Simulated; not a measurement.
# ε₂ of BaTiO₃ by r²SCAN, LDA and PBE

BaTiO₃ (space group P4/mmm, No. 123); a = 4.000 Å and c = 4.018 Å. The same cell was run with r²SCAN, LDA and PBE on 6 × 6 × 6 k-points, for independent particles. The plot shows ε₂ for a field along the optic axis.

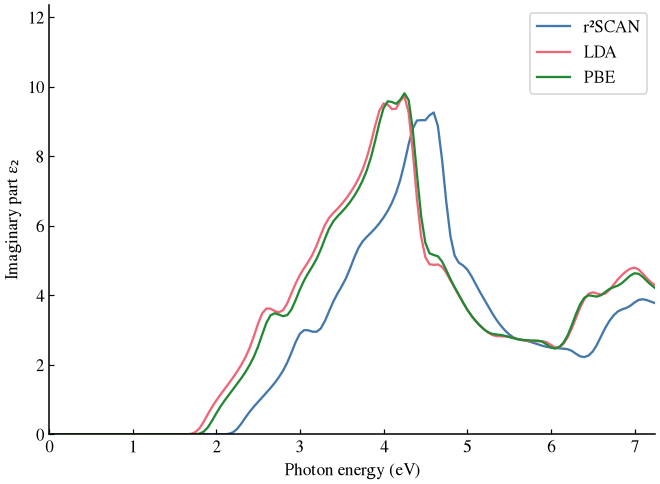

| functional | smallest vertical gap (eV) | ε∞, field along the optic axis | one peak of ε₂ (eV) |
| --- | --- | --- | --- |
| r²SCAN | 2.26 | 6.04 | 4.6 |
| LDA | 1.82 | 7.03 | 4.2 |
| PBE | 1.91 | 6.82 | 4.2 |

r²SCAN opens the widest vertical gap, 2.26 eV, 0.44 eV more than LDA, and has the lowest ε∞. Moved up by 0.35 eV, the curve of LDA stays within 12 % of the tallest peak from that of r²SCAN. Small bumps can be left over from the k-mesh. The attraction between electron and hole is left out; it would move strength to lower energies. Local fields are left out. All of these functionals as a rule give too small a gap.

Real tetragonal BaTiO₃ is polar, with its small metal atom off the centre; this cell keeps that atom in the centre.

Unless a measurement is named, the values are calculated.

Measured cost of the runs behind these results (SCF and optical response, BaTiO3, 5 atoms, k-mesh 6×6×6, dense mesh 6×6×6), all on 4 threads of Intel Xeon Platinum 8488C (Sapphire Rapids), shared host:

| level | cutoff | wall time |
| --- | --- | --- |
| PBE | 420 eV | 18 s |
| LDA | 420 eV | 18 s |
| r2SCAN | 500 eV | 24 s |
